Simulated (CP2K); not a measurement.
# C10H19N (decanenitrile): a chain of runs

We compute a structure relaxation (AM1), then a short trajectory (AM1) of C10H19N (decanenitrile). 

Program for the calculation: CP2K 2026.2.

5 further runs of the same task are left out: 2 that didn't finish, 3 set aside as unsound or not needed.

**The experiment to reproduce.**

From CRC Handbook of Chemistry and Physics, for the gas at 298.15 K: heat of formation -21.9 kcal/mol.

How close the calculation comes is told below.

## (1) The structure to begin with

C10H19N has 30 atoms, charge 0, and is taken as a singlet. SMILES: `CCCCCCCCCC#N`. The coordinates come from a GFN2-xTB relaxation. This is one conformer, not always the lowest. The run starts from this shape.

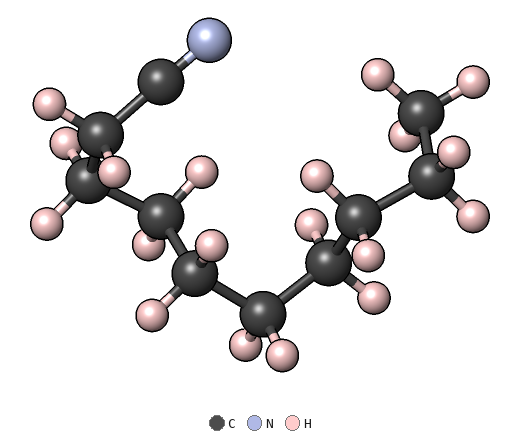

The structure, seen from a chosen angle (carbon dark grey, nitrogen light blue, hydrogen pink).

## (2) A structure relaxation at AM1 (run 1)

job.inp reads:

```
&FORCE_EVAL
   METHOD QUICKSTEP
   &DFT
      CHARGE 0
      MULTIPLICITY 1
      &QS
         METHOD AM1
         EPS_DEFAULT 1.0E-10
         &SE
            &COULOMB
               CUTOFF [angstrom] 50
               RC_RANGE [angstrom] 0
            &END
            &EXCHANGE
               CUTOFF [angstrom] 50
               RC_RANGE [angstrom] 0
            &END
         &END
      &END
      &POISSON
         PERIODIC NONE
         POISSON_SOLVER ANALYTIC
      &END
      &SCF
         SCF_GUESS ATOMIC
         EPS_SCF 1.0E-07
         MAX_SCF 100
         &DIAGONALIZATION
            ALGORITHM STANDARD
         &END
         &MIXING
            METHOD DIRECT_P_MIXING
            ALPHA 0.4
         &END
      &END
      &PRINT
         &MOMENTS
            PERIODIC F
            REFERENCE COM
            MAX_MOMENT 1
         &END
         &MULLIKEN OFF
         &END
         &HIRSHFELD OFF
         &END
      &END
   &END
   &SUBSYS
      &CELL
         ABC [angstrom] 23.6 21.7 20
         PERIODIC NONE
      &END
      &COORD
         C      9.062435     9.448180     8.808445
         C      8.767435    10.273690    10.055385
         C     10.007385    10.978740    10.606125
         C     10.522685    12.082120     9.683775
         C     11.615705    12.943370    10.320495
         C     12.855805    12.167330    10.767065
         C     13.557075    11.455280     9.612045
         C     14.866355    10.781070    10.023495
         C     14.666785     9.668220    11.063635
         C     13.663745     8.725830    10.641105
         N     12.856745     7.989130    10.303855
         H      9.353645    10.085850     7.977645
         H      9.868645     8.744680     9.004485
         H      8.180215     8.886430     8.509585
         H      8.373495     9.611100    10.829745
         H      7.996025    11.014820     9.830895
         H      9.761095    11.418420    11.576505
         H     10.785305    10.229420    10.763265
         H      9.688255    12.737120     9.419135
         H     10.898565    11.644110     8.759335
         H     11.198355    13.454280    11.192155
         H     11.917015    13.710870     9.602635
         H     13.555295    12.869720    11.229815
         H     12.560555    11.443460    11.527295
         H     13.774205    12.183340     8.826615
         H     12.893525    10.698150     9.191695
         H     15.552035    11.522720    10.439845
         H     15.334765    10.352290     9.134415
         H     14.356045    10.091180    12.022355
         H     15.603975     9.126380    11.218805
      &END
   &END
&END

&MOTION
   &GEO_OPT
      OPTIMIZER LBFGS
      MAX_ITER 100
      MAX_FORCE 4.5E-04
      RMS_FORCE 3.0E-04
   &END
   &PRINT
      &TRAJECTORY
         &EACH
            GEO_OPT 1
         &END
      &END
      &FORCES ON
         &EACH
            GEO_OPT 1
         &END
      &END
      &RESTART OFF
      &END
      &RESTART_HISTORY OFF
      &END
   &END
&END

&GLOBAL
   PROJECT job
   RUN_TYPE GEO_OPT
   PRINT_LEVEL LOW
&END
```

Run with:

```sh
$ OMP_NUM_THREADS=1 cp2k.psmp -i job.inp -o job.out
```

The program printed, shortened:

```text
CP2K| version string:                                       CP2K version 2026.2
[...]
 GLOBAL| Method name                                                        CP2K
[...]
 GLOBAL| Run type                                                        GEO_OPT
[...]
                             - Atoms:                                         30
[...]
                             - Spherical basis functions:                     63
[...]
 Number of electrons:                                                         64
[...]
     1 P_Mix/Diag. 0.40E+00    0.0     0.76655957       -44.0166931586 -4.40E+01
[...]
  *** SCF run converged in    17 steps ***
[...]
 ENERGY| Total FORCE_EVAL ( QS ) energy [hartree]            -64.310941458811072
[...]
 OPT| Step number                                                              1
[...]
 OPT| Total energy [hartree]                                      -64.3184224710
[...]
 OPT| Step number                                                             89
[...]
 OPT| Total energy [hartree]                                      -64.3253369116
[...]
 OPT| Step number                                                             90
[...]
 OPT| Total energy [hartree]                                      -64.3253392019
[...]
 ***                    GEOMETRY OPTIMIZATION COMPLETED                      ***
[...]
    10 DIIS/Diag.  0.27E-07    0.0     0.00000003       -64.3253392019 -1.36E-12
  *** SCF run converged in    10 steps ***
  Core-core repulsion energy [eV]:                           8296.66386367910854
  Core Hamiltonian energy [eV]:                             -2658.00304326147261
  Two-electron integral energy [eV]:                       -14778.08463429015137
  Electronic energy [eV]:                                  -10047.04536040654966
  Total energy [eV]:                                        -1750.38149672744044
  Atomic reference energy [eV]:                              1749.03062247557341
  Heat of formation [kcal/mol]:                               -31.15190276821956
[...]
 SE_DIPOLE| Moment [Debye]         -0.93069583      -2.49596665      -1.04941415
 SE_DIPOLE| Derivative [a.u.]       0.00000000       0.00000000       0.00000000
 ENERGY| Total FORCE_EVAL ( QS ) energy [hartree]            -64.325339201949646
[...]
```

Run time: 7.8 s. Hardware: 1 thread of Arm Neoverse N1, shared host; peak memory 0.14 GiB.

The path in brief:

| step | energy from the first frame kept (eV) | largest force (eV/Å) |
| --- | --- | --- |
| 1 | 0.0000 | 4.4422 |
| 5 | -0.1495 | 0.1907 |
| 9 | -0.1569 | 0.6677 |
| 13 | -0.1601 | 0.0823 |
| 17 | -0.1635 | 0.1591 |
| 21 | -0.1642 | 0.0624 |
| 25 | -0.1653 | 0.1023 |
| 29 | -0.1659 | 0.0707 |
| 33 | -0.1672 | 0.1355 |
| 37 | -0.1685 | 0.1260 |
| 41 | -0.1709 | 0.1627 |
| 45 | -0.1730 | 0.0970 |
| 49 | -0.1752 | 0.0371 |
| 53 | -0.1790 | 0.2518 |
| 57 | -0.1818 | 0.0558 |
| 61 | -0.1828 | 0.0534 |
| 65 | -0.1843 | 0.0489 |
| 69 | -0.1854 | 0.0481 |
| 73 | -0.1862 | 0.0166 |
| 77 | -0.1865 | 0.0353 |
| 81 | -0.1869 | 0.0259 |
| 85 | -0.1876 | 0.0579 |
| 89 | -0.1882 | 0.0434 |
| 91 | -0.1882 | 0.0162 |

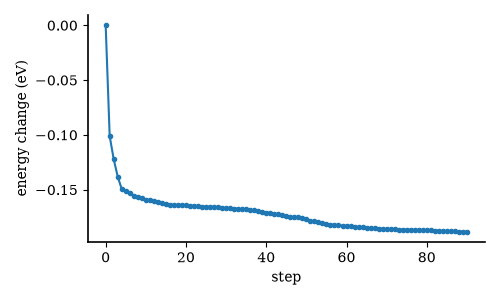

Energy along the run.

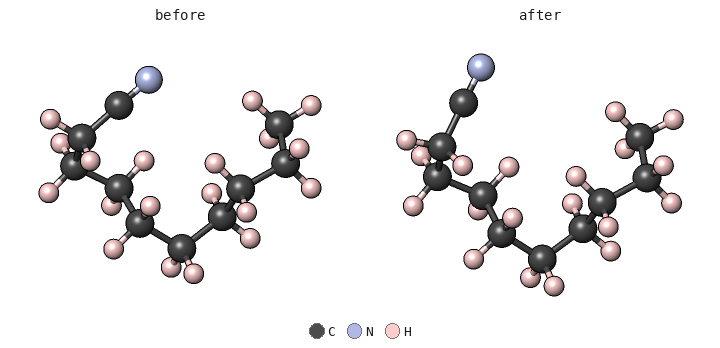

Before and after, at one scale.

After the run. Some bond lengths: C1–C2 1.507 Å, C2–C3 1.515 Å, C3–C4 1.514 Å, C4–C5 1.513 Å, C5–C6 1.514 Å, C6–C7 1.514 Å, C7–C8 1.514 Å, C8–C9 1.519 Å, C9–C10 1.446 Å, C10–N11 1.163 Å, C1–H12 1.117 Å, C1–H13 1.117 Å, C1–H14 1.117 Å, C2–H15 1.123 Å, C2–H16 1.122 Å, C3–H17 1.122 Å. Some angles: C1–C2–C3 112.5°, C2–C3–C4 112.1°, C3–C4–C5 113.0°, C4–C5–C6 114.5°, C5–C6–C7 113.0°, C6–C7–C8 112.6°, C7–C8–C9 113.3°, C8–C9–C10 112.3°, C9–C10–N11 179.6°, C1–C2–H15 109.2°.

## (3) Molecular dynamics at AM1 (NVE dynamics) (run 2)

run.inp reads:

```
&global
  project run
  run_type MD
  print_level LOW
  seed 2255
&end global

&force_eval
  method Quickstep
  &dft
    charge 0
    multiplicity 1
    &qs
      method AM1
      eps_default 1.0E-10
      &se
        &coulomb
          cutoff [angstrom] 50
          rc_range [angstrom] 0
        &end coulomb
        &exchange
          cutoff [angstrom] 50
          rc_range [angstrom] 0
        &end exchange
      &end se
    &end qs
    &poisson
      periodic NONE
      poisson_solver ANALYTIC
    &end poisson
    &scf
      scf_guess ATOMIC
      eps_scf 1.0E-07
      max_scf 100
      &diagonalization
        algorithm STANDARD
      &end diagonalization
      &mixing
        method DIRECT_P_MIXING
        alpha 0.4
      &end mixing
    &end scf
    &print
      &moments
        periodic F
        reference COM
        max_moment 1
      &end moments
      &mulliken OFF
      &end mulliken
      &hirshfeld OFF
      &end hirshfeld
    &end print
  &end dft
  &subsys
    &cell
      abc [angstrom] 23.7 22.3 19.9
      periodic NONE
    &end cell
    &coord
      C      9.054287    10.053726     8.861043
      C      8.739048    10.952974    10.028761
      C      9.973025    11.628434    10.590126
      C     10.516875    12.688264     9.656349
      C     11.619603    13.515718    10.279977
      C     12.818174    12.715984    10.744112
      C     13.460610    11.912806     9.633182
      C     14.800094    11.332934    10.035663
      C     14.685711    10.184426    11.023044
      C     14.153242     8.986292    10.412399
      N     13.729347     8.018072     9.927032
      H      9.489708    10.640092     8.015718
      H      9.790606     9.266760     9.154814
      H      8.126474     9.549860     8.497534
      H      8.256265    10.347466    10.841647
      H      7.996071    11.732932     9.713387
      H      9.720223    12.096210    11.578268
      H     10.765264    10.856382    10.781312
      H      9.682835    13.376820     9.352735
      H     10.896778    12.199820     8.719952
      H     11.204248    14.073442    11.162030
      H     11.955502    14.281928     9.531009
      H     13.573012    13.427380    11.174720
      H     12.505224    12.026088    11.572243
      H     13.608410    12.571970     8.736587
      H     12.770855    11.082200     9.325120
      H     15.432384    12.134358    10.502203
      H     15.336355    10.976304     9.116355
      H     14.023701    10.480476    11.884281
      H     15.703929     9.948840    11.442315
    &end coord
  &end subsys
&end force_eval

&motion
  &md
    ensemble NVE
    steps 30
    timestep 1
    temperature 800
  &end md
  ! extra output
  &print
    &trajectory
      &each
        md 1
      &end each
    &end trajectory
    &forces ON
      &each
        md 1
      &end each
    &end forces
    &restart OFF
    &end restart
    &restart_history OFF
    &end restart_history
  &end print
&end motion
```

Run with:

```sh
$ OMP_NUM_THREADS=1 cp2k.psmp -i run.inp > run.out 2>&1
```

The program printed, shortened:

```text
CP2K| version string:                                       CP2K version 2026.2
[...]
 GLOBAL| Method name                                                        CP2K
[...]
 GLOBAL| Run type                                                             MD
[...]
                             - Atoms:                                         30
[...]
                             - Spherical basis functions:                     63
[...]
 Number of electrons:                                                         64
[...]
     1 P_Mix/Diag. 0.40E+00    0.0     0.73022961       -44.2450011878 -4.42E+01
[...]
  *** SCF run converged in    17 steps ***
[...]
 ENERGY| Total FORCE_EVAL ( QS ) energy [hartree]            -64.325339200682919
[...]
 MD| Step number                                                               1
[...]
    10 DIIS/Diag.  0.46E-07    0.0     0.00000004       -64.2573922603  8.24E-13
  *** SCF run converged in    10 steps ***
  Core-core repulsion energy [eV]:                           8352.80261400513882
  Core Hamiltonian energy [eV]:                             -2661.84066738891306
  Two-electron integral energy [eV]:                       -14878.98902606758202
  Electronic energy [eV]:                                  -10101.33518042270225
  Total energy [eV]:                                        -1748.53256641756434
  Atomic reference energy [eV]:                              1749.03062247557341
  Heat of formation [kcal/mol]:                                11.48544645867470
[...]
 SE_DIPOLE| Moment [Debye]         -0.88689750      -2.40202096      -1.13782379
 SE_DIPOLE| Derivative [a.u.]       0.00004050       0.00015821      -0.00002070
 ENERGY| Total FORCE_EVAL ( QS ) energy [hartree]            -64.257392260345995
[...]
 MD| Temperature [K]                             306.346868           433.287253
[...]
```

It took 2.8 s on 1 thread of Arm Neoverse N1, shared host; peak memory 0.14 GiB.

Step by step:

| step | potential energy change (eV) | largest force (eV/Å) | temperature (K) |
| --- | --- | --- | --- |
| 0 | 0.0000 | 0.0162 | 800 |
| 2 | 0.9417 | 3.8446 | 557 |
| 4 | 1.3921 | 4.1527 | 433 |
| 6 | 1.1304 | 3.3076 | 495 |
| 8 | 1.8590 | 5.8104 | 306 |
| 10 | 1.2320 | 4.4894 | 467 |
| 12 | 0.9821 | 2.9932 | 538 |
| 14 | 1.5637 | 4.2752 | 387 |
| 16 | 1.1393 | 3.5183 | 496 |
| 18 | 1.2805 | 2.7718 | 454 |
| 20 | 1.8429 | 7.4252 | 314 |
| 22 | 1.0689 | 3.5595 | 507 |
| 24 | 1.7423 | 3.7088 | 337 |
| 26 | 1.7219 | 4.7619 | 339 |
| 28 | 1.3648 | 5.5834 | 431 |
| 30 | 1.8489 | 5.4529 | 306 |

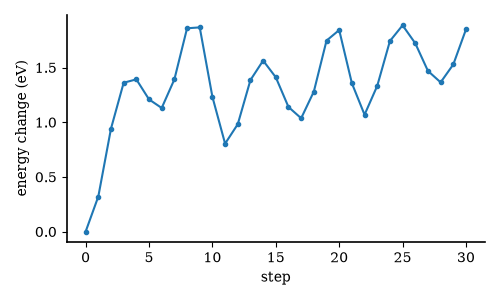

Energy along the run.

## (4) Results

| quantity | value |
| --- | --- |
| run 1, AM1: total energy at the end | -64.32534 Eh |
| run 1, AM1: dipole moment | 2.86 D |
| run 1, AM1: heat of formation | -31.2 kcal/mol |
| run 2, AM1: potential energy of the last frame | -64.25739 Eh |

The optimisation (run 1, AM1) took 90 steps. At AM1: The measured heat of formation at 298 K is -21.9 kcal/mol (CRC Handbook of Chemistry and Physics); the method is off by -9.3 kcal/mol. The run spans only 30 fs, so it is not equilibrated: the temperature averages 402 K over its second half, against 800 K at the start, as kinetic energy flows into the vibrations of a start near a minimum.
